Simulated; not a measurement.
# Cs: structure types compared

2 trial structures of Cs are relaxed, then compared.

Method: DFT PBEsol, scalar-relativistic, plane waves, PAW.

## (1) The structure to begin with

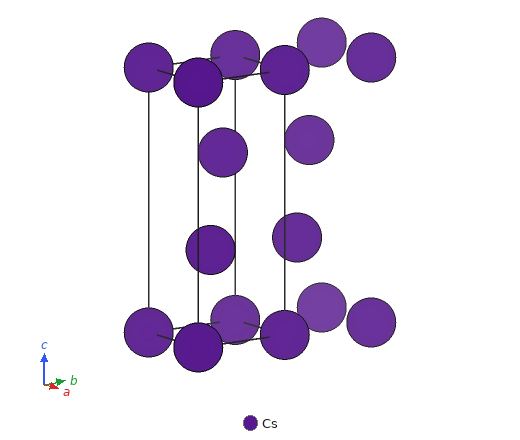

Start, viewed slightly off an axis; caesium purple. 1×2×1 cells are drawn. Atoms on the faces are drawn again on the opposite ones. The cell drawn here is the conventional one.

As a file:

```
Cs
1.0
     2.98052    1.72080    3.84883
    -2.98052    1.72080    3.84883
     0.00000   -3.44161    3.84883
Cs
1
Cartesian
  0.0000 0.0000 0.0000
```

This is candidate A: alpha-mercury type (R-3m, No. 166).

## (2) Quick check of gap, pressure and forces (candidate A)

input.yaml reads:

```yaml
crystal:
  lattice:
    - [2.9805205437, 1.7208043383, 3.8488330302]
    - [-2.9805205437, 1.7208043383, 3.8488330302]
    - [0.0, -3.4416086764, 3.8488330302]
  atoms:
    - { symbol: Cs, position: [0.0, 0.0, 0.0] }
basis:
  ecutwfc: 420
kpoints:
  mp_grid: { grid: [6, 6, 6] }
hamiltonian:
  xc: pbesol
scf:
  occupations: { method: gaussian, width: 0.1 }
  lower_state_search: "off"
output:
  forces: true
  stress: true
  eigenvalues: true
```

Output (excerpt; [...] marks lines left out):

```text
Warning: RAYON_NUM_THREADS=1 ignored (pool sized by the plan → 1); use --threads N
[...]
Pseudopotentials: kind: paw
Pseudopotential: Cs, paw, valence charge 9, recommended cutoff 420 eV (normal), Cs.paw
Functional definition: PBEsol
[...]
Crystal: 1 atoms, lattice volume = 118.442 Å³
Basis set: ecut = 420 eV, 2329 PW (Γ), exchange–correlation on 72×72×72 points (8 copies of the dense FFT grid, shifted against one another)
Bands: 9, of which v1, the nominal top of the filled ones, is band 5 counted from 1 (4 counted from 0)
Symmetry: 12 space group operations
Space group: R-3m (ITA 166), of the structure as read, at distance tolerance 4.9e-5 Å
k-points: 32 of 216
[...]
SCF iter   6: F=-5585.765453 eV  HF=-5585.765453 eV  |F-HF|=1.25e-8  |Δ(HF+E_count)|=   4.30e-7  Δρ=4.48e-6  dr2=6.64e-8  ethr=1.11e-9  ⟨swp⟩=4.4  Hψ=1466  notcnv=0
[...]
SCF converged after 6 iterations
Free energy (F): -5585.765453 eV
[...]
E sigma→0 (E₀):  -5585.762485 eV
Entropy (-TS):   -0.005937 eV (-5.937 meV/atom)
Fermi energy:    2.056605 eV
[...]
--- Forces (eV/Å), atoms counted from 1 ---
  atom   1  Cs     0.00000000     0.00000000    -0.00000000
[...]
--- Stress (GPa, compression-positive) ---
       -0.185024      -0.000000      -0.000000
       -0.000000      -0.185024       0.000000
       -0.000000       0.000000       0.096066
  P = ⅓ Tr σ = -0.0913 GPa (-0.913 kbar)
--- Band table (eV; the first three rows and the last of 32) ---
  k-point 0: bands = ["-21.8688", "-8.5895", "-8.5895", "-8.5652", "0.3791", "3.9454", "3.9454", "5.3690", "5.7382"]
[...]
```

It took 1.2 s on 1 thread of an x86-64 CPU, shared host; peak memory 0.38 GiB.

Read-out: pressure -0.1 GPa, largest force 0.00 eV/Å, gap on this mesh none (metal). By this gap the next run takes a mesh of 12×12×12.

## (3) The relaxation (candidate A)

input.yaml, as its differences from that of step 2:

```diff
@@ -10,3 +10,3 @@
 kpoints:
-  mp_grid: { grid: [6, 6, 6] }
+  mp_grid: { grid: [12, 12, 12] }
 hamiltonian:
@@ -15,3 +15,2 @@
   occupations: { method: gaussian, width: 0.1 }
-  lower_state_search: "off"
 output:
@@ -20 +19,6 @@
   eigenvalues: true
+relax:
+  adjacent_minimum: "off"
+  f_tol: 0.01
+  max_steps: 80
+  cell: { stress_tol: 0.05 }
```

Output:

```text
Warning: RAYON_NUM_THREADS=1 ignored (pool sized by the plan → 1); use --threads N
Engine: dft, x86_64-unknown-linux-gnu
[... 3 set-up lines as earlier in the session ...]
  exchange = pbesol_x
  correlation = pbesol_c
Crystal: 1 atoms, lattice volume = 118.442 Å³
Basis set: ecut = 420 eV, 2329 PW (Γ), exchange–correlation on 72×72×72 points (8 copies of the dense FFT grid, shifted against one another)
Bands: 9, of which v1, the nominal top of the filled ones, is band 5 counted from 1 (4 counted from 0)
[... 2 set-up lines as earlier in the session ...]
k-points: 189 of 1728
Non-local potential: Cs, projectors of the file, l = 0: 3, l = 1: 2, l = 2: 2, l = 3: 2
PAW form: soft (Blöchl's): semilocal exchange-correlation on the pseudo side does not see the compensation charge
PAW frozen core: Cs, regenerated for the run's functional, and the local potential with it (the file was generated under x = pbe(κ = 0.804, μ = 0.2195149727645171), c = pbe(β = 0.06672455060314922))
PAW one-centre angular grid: Cs, 194 points (default); XC on 64 Gauss nodes
Initial density: superposition of atomic densities (neutral atoms: chi_scale 0, normalization atom), corrected by the library's trained network
Initial wavefunctions: pseudopotential atomic-orbital guess
Functional: x = pbesol(κ = 0.804, μ = 0.12345679012345678), c = pbesol(β = 0.046)
SCF iter   1: F=—  HF=-5585.765570 eV  |F-HF|=—  |Δ(HF+E_count)|=         —  Δρ=5.36e-4  dr2=3.85e-4  ethr=1.77e-3  ⟨swp⟩=6.0  Hψ=14111  notcnv=0
preconditioner: auto → Kerker (q_TF=auto, 1.776 Å⁻¹)  [metal: Δε(μ)=0.022 eV  Ē_g=2.617 eV  σ=0.100 eV  W_gap=0.12  n_scr=14 (ndim 8)  ℏωp=3.4 eV  f_vac=0.000  D(μ)=1.34/eV (n_scr^D=6)]
SCF iter   2: F=—  HF=-5585.766050 eV  |F-HF|=—  |Δ(HF+E_count)|=   4.79e-4  Δρ=3.56e-4  dr2=2.38e-4  ethr=4.28e-6  ⟨swp⟩=2.1  Hψ=4115  notcnv=0
SCF iter   3: F=—  HF=-5585.766219 eV  |F-HF|=—  |Δ(HF+E_count)|=   1.69e-4  Δρ=1.23e-4  dr2=3.58e-5  ethr=2.64e-6  ⟨swp⟩=2.6  Hψ=2543  notcnv=0
SCF iter   4: F=—  HF=-5585.766230 eV  |F-HF|=—  |Δ(HF+E_count)|=   1.08e-5  Δρ=5.48e-5  dr2=9.85e-6  ethr=3.97e-7  ⟨swp⟩=2.0  Hψ=2540  notcnv=0
SCF iter   5: F=—  HF=-5585.766232 eV  |F-HF|=—  |Δ(HF+E_count)|=   2.31e-6  Δρ=1.87e-5  dr2=6.98e-7  ethr=1.09e-7  ⟨swp⟩=2.0  Hψ=2037  notcnv=0
SCF iter   6: F=-5585.766232 eV  HF=-5585.766232 eV  |F-HF|=1.30e-9  |Δ(HF+E_count)|=   2.17e-7  Δρ=4.73e-6  dr2=7.63e-8  ethr=1.11e-9  ⟨swp⟩=4.6  Hψ=8905  notcnv=0
SCF 1 converged in 6 iterations: F = -5585.766232 eV  dr2 = 7.63e-8
relax step   1: F+E_penalty+E_count = -5585.76623233 eV  Δ(F+E_penalty+E_count) = +0.000e0 eV  max|allowed force component| = 0.000e0 eV/Å  Δτ_max = 0.0000 Å  P = -0.102 GPa  Ω = 118.442 Å³  (6 SCF iters, dr2 threshold 1.00e-7 eV, accepted)
Crystal: 1 atoms, lattice volume = 117.995 Å³
Initial density: handed on by an earlier stage of this run
Initial wavefunctions: those handed on with the density
iter 1 solved again at ethr=9.59e-7 eV; its pass at ethr=3.10e-3 eV (dr2=8.63e-5 eV) is discarded
SCF iter   1: F=—  HF=-5585.767965 eV  |F-HF|=—  |Δ(HF+E_count)|=         —  Δρ=1.47e-5  dr2=4.63e-7  ethr=9.59e-7  ⟨swp⟩=3.1  Hψ=16297  notcnv=0
preconditioner: auto → Kerker (q_TF=auto, 1.777 Å⁻¹)  [metal: Δε(μ)=0.016 eV  Ē_g=2.625 eV  σ=0.100 eV  W_gap=0.09  n_scr=14 (ndim 8)  ℏωp=3.4 eV  f_vac=0.000  D(μ)=1.34/eV (n_scr^D=6)]
SCF iter   2: F=—  HF=-5585.767964 eV  |F-HF|=—  |Δ(HF+E_count)|=   7.66e-7  Δρ=9.77e-6  dr2=2.83e-7  ethr=5.14e-9  ⟨swp⟩=1.6  Hψ=1963  notcnv=0
SCF iter   3: F=-5585.767964 eV  HF=-5585.767964 eV  |F-HF|=5.87e-8  |Δ(HF+E_count)|=   4.03e-8  Δρ=3.62e-6  dr2=1.37e-8  ethr=1.11e-9  ⟨swp⟩=4.2  Hψ=9053  notcnv=0
SCF 2 converged in 3 iterations: F = -5585.767964 eV  dr2 = 1.37e-8
relax step   2: F+E_penalty+E_count = -5585.76796409 eV  Δ(F+E_penalty+E_count) = -1.732e-3 eV  max|allowed force component| = 0.000e0 eV/Å  Δτ_max = 0.0000 Å  P = -0.098 GPa  Ω = 117.995 Å³  energy of the carried Pulay correction = +4.143e-7 eV  (3 SCF iters, dr2 threshold 1.00e-7 eV, accepted)
Crystal: 1 atoms, lattice volume = 112.089 Å³
Basis set: ecut = 420 eV, 2197 PW (Γ), exchange–correlation on 72×72×72 points (8 copies of the dense FFT grid, shifted against one another)
iter 1 solved again at ethr=1.19e-6 eV; its pass at ethr=3.10e-3 eV (dr2=1.07e-4 eV) is discarded
SCF iter   1: F=—  HF=-5585.787199 eV  |F-HF|=—  |Δ(HF+E_count)|=         —  Δρ=1.71e-4  dr2=7.03e-5  ethr=1.19e-6  ⟨swp⟩=2.9  Hψ=18934  notcnv=0
preconditioner: auto → Kerker (q_TF=auto, 1.792 Å⁻¹)  [metal: Δε(μ)=0.002 eV  Ē_g=2.687 eV  σ=0.100 eV  W_gap=0.01  n_scr=14 (ndim 8)  ℏωp=3.5 eV  f_vac=0.000  D(μ)=1.19/eV (n_scr^D=6)]
SCF iter   2: F=—  HF=-5585.787177 eV  |F-HF|=—  |Δ(HF+E_count)|=   2.23e-5  Δρ=1.18e-4  dr2=4.13e-5  ethr=7.81e-7  ⟨swp⟩=1.0  Hψ=1701  notcnv=0
SCF iter   3: F=—  HF=-5585.787182 eV  |F-HF|=—  |Δ(HF+E_count)|=   5.08e-6  Δρ=4.17e-5  dr2=6.78e-6  ethr=4.59e-7  ⟨swp⟩=2.2  Hψ=2278  notcnv=0
SCF iter   4: F=—  HF=-5585.787185 eV  |F-HF|=—  |Δ(HF+E_count)|=   3.07e-6  Δρ=8.09e-6  dr2=1.69e-7  ethr=7.54e-8  ⟨swp⟩=2.6  Hψ=2469  notcnv=0
SCF iter   5: F=-5585.787185 eV  HF=-5585.787185 eV  |F-HF|=3.56e-9  |Δ(HF+E_count)|=   1.79e-8  Δρ=3.07e-6  dr2=3.07e-8  ethr=1.11e-9  ⟨swp⟩=5.5  Hψ=8907  notcnv=0
SCF 3 converged in 5 iterations: F = -5585.787185 eV  dr2 = 3.07e-8
relax step   3: F+E_penalty+E_count = -5585.78718501 eV  Δ(F+E_penalty+E_count) = -1.922e-2 eV  max|allowed force component| = 0.000e0 eV/Å  Δτ_max = 0.0000 Å  P = -0.035 GPa  Ω = 112.089 Å³  energy of the carried Pulay correction = +6.113e-6 eV  (5 SCF iters, dr2 threshold 1.00e-7 eV, accepted)
Crystal: 1 atoms, lattice volume = 106.223 Å³
Basis set: ecut = 420 eV, 2061 PW (Γ), exchange–correlation on 72×72×72 points (8 copies of the dense FFT grid, shifted against one another)
iter 1 solved again at ethr=1.11e-6 eV; its pass at ethr=3.10e-3 eV (dr2=9.99e-5 eV) is discarded
SCF iter   1: F=—  HF=-5585.796273 eV  |F-HF|=—  |Δ(HF+E_count)|=         —  Δρ=1.77e-4  dr2=6.07e-5  ethr=1.11e-6  ⟨swp⟩=3.1  Hψ=19204  notcnv=0
preconditioner: auto → Kerker (q_TF=auto, 1.808 Å⁻¹)  [metal: Δε(μ)=0.018 eV  Ē_g=2.731 eV  σ=0.100 eV  W_gap=0.10  n_scr=14 (ndim 8)  ℏωp=3.6 eV  f_vac=0.000  D(μ)=1.31/eV (n_scr^D=8)]
SCF iter   2: F=—  HF=-5585.796248 eV  |F-HF|=—  |Δ(HF+E_count)|=   2.55e-5  Δρ=1.13e-4  dr2=3.15e-5  ethr=6.74e-7  ⟨swp⟩=1.0  Hψ=1732  notcnv=0
SCF iter   3: F=—  HF=-5585.796244 eV  |F-HF|=—  |Δ(HF+E_count)|=   3.83e-6  Δρ=3.18e-5  dr2=2.78e-6  ethr=3.50e-7  ⟨swp⟩=2.7  Hψ=2534  notcnv=0
SCF iter   4: F=—  HF=-5585.796245 eV  |F-HF|=—  |Δ(HF+E_count)|=   4.74e-7  Δρ=7.19e-6  dr2=1.65e-7  ethr=3.09e-8  ⟨swp⟩=2.4  Hψ=2378  notcnv=0
SCF iter   5: F=-5585.796245 eV  HF=-5585.796245 eV  |F-HF|=1.83e-9  |Δ(HF+E_count)|=   2.10e-8  Δρ=2.52e-6  dr2=2.19e-8  ethr=8.51e-10  ⟨swp⟩=5.6  Hψ=8605  notcnv=0
SCF 4 converged in 5 iterations: F = -5585.796245 eV  dr2 = 2.19e-8
relax step   4: F+E_penalty+E_count = -5585.79624453 eV  Δ(F+E_penalty+E_count) = -9.060e-3 eV  max|allowed force component| = 0.000e0 eV/Å  Δτ_max = 0.0000 Å  P = +0.062 GPa  Ω = 106.223 Å³  energy of the carried Pulay correction = +1.212e-5 eV  (5 SCF iters, dr2 threshold 7.66e-8 eV, accepted)
Crystal: 1 atoms, lattice volume = 106.706 Å³
iter 1 solved again at ethr=1.94e-6 eV; its pass at ethr=3.10e-3 eV (dr2=1.74e-4 eV) is discarded
SCF iter   1: F=—  HF=-5585.796847 eV  |F-HF|=—  |Δ(HF+E_count)|=         —  Δρ=2.34e-5  dr2=1.11e-6  ethr=1.94e-6  ⟨swp⟩=3.0  Hψ=16053  notcnv=0
eigensolver tolerance schedule: the retry pair's looser diagonalisation over-reported the residual by 155.83 of it (diagonalisation noise at 0.11 of the residual, at the tolerance the schedule requests for it); recorded, not acted on — ethr = c·dr2/N_el stays at c = 1.0e-1
preconditioner: auto → Kerker (q_TF=auto, 1.807 Å⁻¹)  [metal: Δε(μ)=0.019 eV  Ē_g=2.725 eV  σ=0.100 eV  W_gap=0.10  n_scr=14 (ndim 8)  ℏωp=3.6 eV  f_vac=0.000  D(μ)=1.32/eV (n_scr^D=8)]
SCF iter   2: F=—  HF=-5585.796846 eV  |F-HF|=—  |Δ(HF+E_count)|=   1.10e-6  Δρ=1.47e-5  dr2=5.44e-7  ethr=1.24e-8  ⟨swp⟩=1.9  Hψ=2140  notcnv=0
SCF iter   3: F=-5585.796846 eV  HF=-5585.796846 eV  |F-HF|=6.05e-9  |Δ(HF+E_count)|=   2.99e-7  Δρ=3.89e-6  dr2=3.03e-8  ethr=4.96e-10  ⟨swp⟩=5.0  Hψ=9651  notcnv=0
SCF 5 converged in 3 iterations: F = -5585.796846 eV  dr2 = 3.03e-8
relax step   5: F+E_penalty+E_count = -5585.79684594 eV  Δ(F+E_penalty+E_count) = -6.014e-4 eV  max|allowed force component| = 0.000e0 eV/Å  Δτ_max = 0.0000 Å  P = +0.051 GPa  Ω = 106.706 Å³  energy of the carried Pulay correction = +1.143e-5 eV  (3 SCF iters, dr2 threshold 4.46e-8 eV, accepted)
Crystal: 1 atoms, lattice volume = 107.935 Å³
Basis set: ecut = 420 eV, 2097 PW (Γ), exchange–correlation on 72×72×72 points (8 copies of the dense FFT grid, shifted against one another)
iter 1 solved again at ethr=5.99e-8 eV; its pass at ethr=3.10e-3 eV (dr2=5.39e-6 eV) is discarded
SCF iter   1: F=—  HF=-5585.797451 eV  |F-HF|=—  |Δ(HF+E_count)|=         —  Δρ=4.26e-5  dr2=4.70e-6  ethr=5.99e-8  ⟨swp⟩=3.6  Hψ=18100  notcnv=0
preconditioner: auto → Kerker (q_TF=auto, 1.803 Å⁻¹)  [metal: Δε(μ)=0.011 eV  Ē_g=2.714 eV  σ=0.100 eV  W_gap=0.06  n_scr=14 (ndim 8)  ℏωp=3.6 eV  f_vac=0.000  D(μ)=1.33/eV (n_scr^D=8)]
SCF iter   2: F=—  HF=-5585.797448 eV  |F-HF|=—  |Δ(HF+E_count)|=   2.69e-6  Δρ=2.73e-5  dr2=2.25e-6  ethr=5.22e-8  ⟨swp⟩=1.0  Hψ=1703  notcnv=0
SCF iter   3: F=—  HF=-5585.797447 eV  |F-HF|=—  |Δ(HF+E_count)|=   1.30e-6  Δρ=7.58e-6  dr2=1.03e-7  ethr=2.50e-8  ⟨swp⟩=2.7  Hψ=2517  notcnv=0
SCF iter   4: F=-5585.797447 eV  HF=-5585.797447 eV  |F-HF|=3.58e-9  |Δ(HF+E_count)|=  5.93e-10  Δρ=1.78e-6  dr2=4.48e-9  ethr=2.79e-10  ⟨swp⟩=6.1  Hψ=9380  notcnv=0
SCF 6 converged in 4 iterations: F = -5585.797447 eV  dr2 = 4.48e-9
relax step   6: F+E_penalty+E_count = -5585.79744658 eV  Δ(F+E_penalty+E_count) = -6.006e-4 eV  max|allowed force component| = 0.000e0 eV/Å  Δτ_max = 0.0000 Å  P = +0.024 GPa  Ω = 107.935 Å³  energy of the carried Pulay correction = +9.821e-6 eV  (4 SCF iters, dr2 threshold 2.51e-8 eV, accepted)
Crystal: 1 atoms, lattice volume = 109.021 Å³
Basis set: ecut = 420 eV, 2109 PW (Γ), exchange–correlation on 72×72×72 points (8 copies of the dense FFT grid, shifted against one another)
iter 1 solved again at ethr=1.67e-6 eV; its pass at ethr=3.10e-3 eV (dr2=1.50e-4 eV) is discarded
SCF iter   1: F=—  HF=-5585.797605 eV  |F-HF|=—  |Δ(HF+E_count)|=         —  Δρ=3.50e-5  dr2=2.99e-6  ethr=1.67e-6  ⟨swp⟩=3.0  Hψ=16149  notcnv=0
preconditioner: auto → Kerker (q_TF=auto, 1.800 Å⁻¹)  [metal: Δε(μ)=0.037 eV  Ē_g=2.721 eV  σ=0.100 eV  W_gap=0.20  n_scr=14 (ndim 8)  ℏωp=3.6 eV  f_vac=0.000  D(μ)=1.33/eV (n_scr^D=8)]
SCF iter   2: F=—  HF=-5585.797603 eV  |F-HF|=—  |Δ(HF+E_count)|=   1.73e-6  Δρ=2.21e-5  dr2=1.44e-6  ethr=3.32e-8  ⟨swp⟩=1.4  Hψ=2006  notcnv=0
SCF iter   3: F=—  HF=-5585.797602 eV  |F-HF|=—  |Δ(HF+E_count)|=   9.20e-7  Δρ=6.46e-6  dr2=6.56e-8  ethr=1.60e-8  ⟨swp⟩=2.6  Hψ=2483  notcnv=0
SCF iter   4: F=—  HF=-5585.797602 eV  |F-HF|=—  |Δ(HF+E_count)|=  5.37e-10  Δρ=1.75e-6  dr2=5.90e-9  ethr=7.28e-10  ⟨swp⟩=2.3  Hψ=2586  notcnv=0
SCF iter   5: F=—  HF=-5585.797602 eV  |F-HF|=—  |Δ(HF+E_count)|=  9.09e-12  Δρ=4.90e-7  dr2=4.67e-10  ethr=6.55e-11  ⟨swp⟩=2.3  Hψ=2480  notcnv=0
SCF iter   6: F=—  HF=-5585.797602 eV  |F-HF|=—  |Δ(HF+E_count)|=  4.52e-10  Δρ=1.25e-7  dr2=5.11e-11  ethr=5.19e-12  ⟨swp⟩=2.6  Hψ=2592  notcnv=0
SCF iter   7: F=-5585.797602 eV  HF=-5585.797602 eV  |F-HF|=3.64e-12  |Δ(HF+E_count)|=  2.64e-11  Δρ=4.01e-8  dr2=4.25e-12  ethr=1.00e-12  ⟨swp⟩=5.5  Hψ=6091  notcnv=0
SCF 7 converged in 7 iterations: F = -5585.797602 eV  dr2 = 4.25e-12
relax step   7: F+E_penalty+E_count = -5585.79760188 eV  Δ(F+E_penalty+E_count) = -1.553e-4 eV  max|allowed force component| = 0.000e0 eV/Å  Δτ_max = 0.0000 Å  P = +0.001 GPa  Ω = 109.021 Å³  energy of the carried Pulay correction = +8.429e-6 eV  (7 SCF iters, accepted)
Initial wavefunctions: pseudopotential atomic-orbital guess (no wavefunctions were taken with the density)
iter 1 solved again at ethr=6.86e-8 eV; its pass at ethr=3.10e-3 eV (dr2=6.18e-6 eV) is discarded
SCF iter   1: F=—  HF=-5585.797787 eV  |F-HF|=—  |Δ(HF+E_count)|=         —  Δρ=4.88e-5  dr2=2.94e-7  ethr=6.86e-8  ⟨swp⟩=3.2  Hψ=19942  notcnv=0
preconditioner: auto → Kerker (q_TF=auto, 1.800 Å⁻¹)  [metal: Δε(μ)=0.037 eV  Ē_g=2.722 eV  σ=0.100 eV  W_gap=0.20  n_scr=14 (ndim 8)  ℏωp=3.6 eV  f_vac=0.000  D(μ)=1.33/eV (n_scr^D=8)]
SCF iter   2: F=—  HF=-5585.797788 eV  |F-HF|=—  |Δ(HF+E_count)|=   1.48e-6  Δρ=2.57e-5  dr2=8.22e-8  ethr=3.27e-9  ⟨swp⟩=2.3  Hψ=2152  notcnv=0
SCF iter   3: F=—  HF=-5585.797789 eV  |F-HF|=—  |Δ(HF+E_count)|=   5.47e-7  Δρ=4.52e-7  dr2=1.27e-10  ethr=9.14e-10  ⟨swp⟩=2.0  Hψ=2526  notcnv=0
SCF iter   4: F=—  HF=-5585.797789 eV  |F-HF|=—  |Δ(HF+E_count)|=  1.57e-10  Δρ=1.31e-7  dr2=3.78e-11  ethr=1.00e-12  ⟨swp⟩=7.1  Hψ=8592  notcnv=0
SCF iter   5: F=-5585.797789 eV  HF=-5585.797789 eV  |F-HF|=1.82e-12  |Δ(HF+E_count)|=  1.55e-11  Δρ=5.95e-8  dr2=8.05e-12  ethr=1.00e-12  ⟨swp⟩=4.1  Hψ=6882  notcnv=0
SCF 8 converged in 5 iterations: F = -5585.797789 eV  dr2 = 8.05e-12
relax step   8: F+E_penalty+E_count = -5585.79778854 eV  Δ(F+E_penalty+E_count) = -1.867e-4 eV  max|allowed force component| = 0.000e0 eV/Å  Δτ_max = 0.0000 Å  P = +0.005 GPa  Ω = 109.021 Å³  stress off target by 1.18e-2 GPa  SCF on the basis re-selected at this cell (its energy is not comparable with the rows above)  (5 SCF iters)
basis re-selected at this cell: Δ(F+E_penalty+E_count) = -1.867e-4 eV, ΔP = +0.004 GPa vs the last step (what re-selecting the basis moved, of the pressure what is left beyond the Pulay correction that the steps carried, after the strain that the cell walked since its last selection, with what the two solves' SCF thresholds leave and, on support functions, any second-order correction that the steps lacked; it is no measure of the basis error at this ecutwfc). This SCF's stress stands 1.18e-2 GPa from its target on what of the cell is left free (relax.cell.stress_tol is 5.00e-2 GPa) and its largest allowed force component is 0.00e0 eV/Å (relax.f_tol is 1.00e-2 eV/Å): within both
SCF converged after 5 iterations
Free energy (F): -5585.797789 eV
Harris-Foulkes:  -5585.797789 eV  (|F-HF|=1.82e-12)
Internal energy: -5585.791143 eV  (E = F + TS)
E sigma→0 (E₀):  -5585.794466 eV
Entropy (-TS):   -0.006645 eV (-6.645 meV/atom)
Fermi energy:    2.365479 eV
--- Per-component energies (eV) ---
  E_band       = -90.366939
  E_kinetic    = 140.962266
  E_local      = -384.938279  (includes V_loc(G=0)·N_el)
  E_nonlocal   = 31.300692
  E_hartree    = 134.218428
  E_xc         = -171.300966
  E_vxc        = -124.273664  (∫ρ·V_xc dr)
  E_paw        = -4983.582667  (= ΣΔE_a)
  E_vpaw       = -21.854799  (= ΣTr[D̂ρ^β])
  E_aug_tail   = -0.000001  (compensation charges beyond the density's cutoff)
  E_ewald      = -352.594775
  E_core_change = 0.144160  (= ΣΔE_core)
  E_smearing   = -0.006645  (= −TS)
  E_closure    = 0.000000  (closes the sum)
  Σ components = -5585.797789   (vs F -5585.797789, Δ=0.00e0)
--- Forces (eV/Å), atoms counted from 1 ---
  atom   1  Cs     0.00000000     0.00000000     0.00000000
  max |Σ_I F_I| component: 4.11e-33 eV/Å
--- Stress (GPa, compression-positive) ---
        0.001809       0.000000       0.000000
        0.000000       0.001809       0.000000
        0.000000       0.000000       0.011815
  P = ⅓ Tr σ = 0.0051 GPa (0.051 kbar)
--- Band table (eV; the first three rows and the last of 189) ---
  k-point 0: bands = ["-21.4375", "-8.1460", "-8.1460", "-8.1453", "0.6369", "4.8554", "4.8554", "4.8764", "6.0137"]
  k-point 1: bands = ["-21.4370", "-8.1574", "-8.1475", "-8.1468", "0.7138", "4.7058", "4.8911", "4.9105", "5.9385"]
  k-point 2: bands = ["-21.4355", "-8.1883", "-8.1515", "-8.1510", "0.9362", "4.3742", "4.9573", "4.9780", "5.8293"]
  k-point 188: bands = ["-21.4295", "-8.3112", "-8.1687", "-8.1687", "2.3304", "3.2027", "4.7077", "4.7077", "6.8687"]
--- Relaxed structure (7 steps of the walk, 7 accepted, 1 SCFs on fresh bases) ---
  F+E_penalty+E_count = -5585.79778854 eV   max|allowed force component| = 0.000e0 eV/Å   (the final SCF, on the basis selected at the relaxed cell)
  cell:  # Å, volume = 109.0209 Å³
    - [2.6841217433761435, 1.5496784111137767, 4.368321448735501]
    - [-2.6841217433761435, 1.5496784111137767, 4.368321448735501]
    - [-1.193975468858526e-33, -3.0993568221140566, 4.368321448775765]
  atoms:
    - { symbol: Cs, position: [0.0, 0.0, 0.0] }
```

It took 45 s on 1 thread of an x86-64 CPU, shared host; peak memory 0.57 GiB.

Step by step:

| step | E - E(step 1) (eV/cell) | largest force component (eV/Å) | pressure (GPa) | volume (Å³) |
| --- | --- | --- | --- | --- |
| 1 | 0.0000 | 0.0000 | -0.10 | 118.44 |
| 2 | -0.0017 | 0.0000 | -0.10 | 118.00 |
| 3 | -0.0210 | 0.0000 | -0.03 | 112.09 |
| 4 | -0.0300 | 0.0000 | 0.06 | 106.22 |
| 5 | -0.0306 | 0.0000 | 0.05 | 106.71 |
| 6 | -0.0312 | 0.0000 | 0.02 | 107.93 |
| 7 | -0.0314 | 0.0000 | 0.00 | 109.02 |
| 8 | -0.0316 | 0.0000 | 0.01 | 109.02 |

Step 1 is the start. Step 8 repeats the geometry before it on a plane-wave basis chosen anew for that cell, so its energy need not be comparable with the rows above.

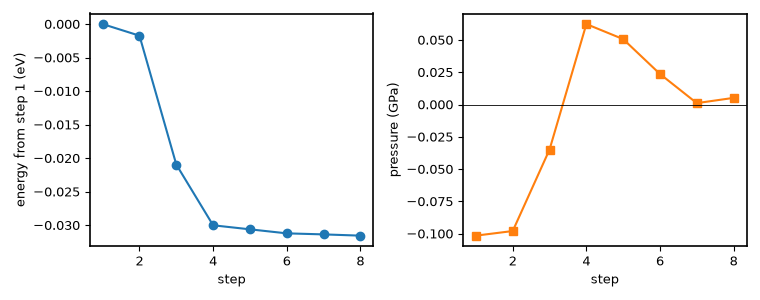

Energy and pressure along the relaxation.

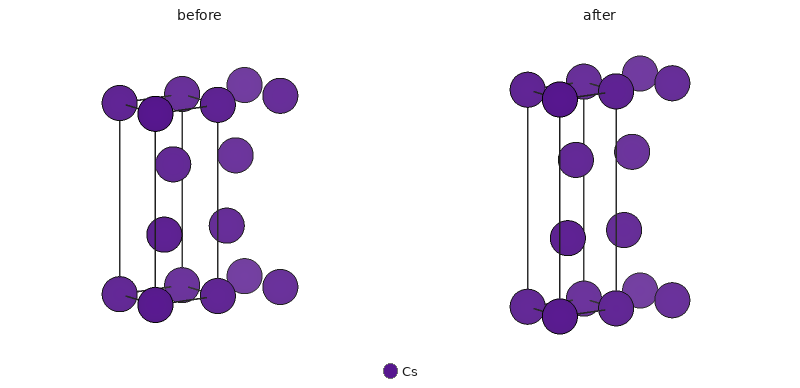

Before and after, at one scale.

Lengths and angles in the start's conventional setting:

|  | before | after | change |
| --- | --- | --- | --- |
| a (Å) | 5.961 | 5.368 | -9.9 % |
| b (Å) | 5.961 | 5.368 | -9.9 % |
| c (Å) | 11.546 | 13.105 | +13.5 % |
| volume (Å³/atom) | 118.44 | 109.02 | -8.0 % |
| shortest distance (Å) | 5.163 | 5.356 | +3.7 % |
| space group (0.01 Å) | R-3m | R-3m | same |

Forces and stress were held to the start's 12 operations: a distortion of lower symmetry was not tested.

[end of part 1 of 3]
